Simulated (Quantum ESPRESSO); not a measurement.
# SiC: zone-centre modes as displacements

SiC, hexagonal, space group P6₃mc (No. 186), with a = 3.091 Å and c = 5.072 Å. Drawn are two of the zone-centre modes. The arrows give direction and relative size of each atom's displacement. Modes computed with PBE in Quantum ESPRESSO by linear response, at the computed lattice constants.

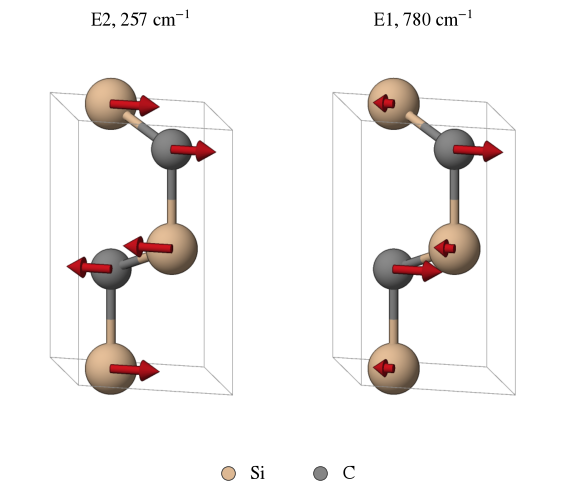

The E2 mode at 257 cm⁻¹ is twofold, so the motion can also point elsewhere; in it Si has 74 % of the kinetic energy. The E1 mode at 780 cm⁻¹ is twofold, so the motion can also point elsewhere; in it C has 70 % of the kinetic energy.

Wall times in the study that this comes from, which may hold more runs than are used here (PBE, SiC, 4 atoms, k-mesh 12×12×6, cutoff 45 Ry), all on 8 MPI ranks of Arm Neoverse V2, shared host:

| program | run | wall time |
| --- | --- | --- |
| Quantum ESPRESSO's pw.x | SCF | 4.7 s |
| Quantum ESPRESSO's ph.x | phonons by linear response | 1.7 min |

Each time is that of one step. Some steps read the files of earlier runs, which need not all be listed here.

[This study's Quantum ESPRESSO runs used version 7.5.]
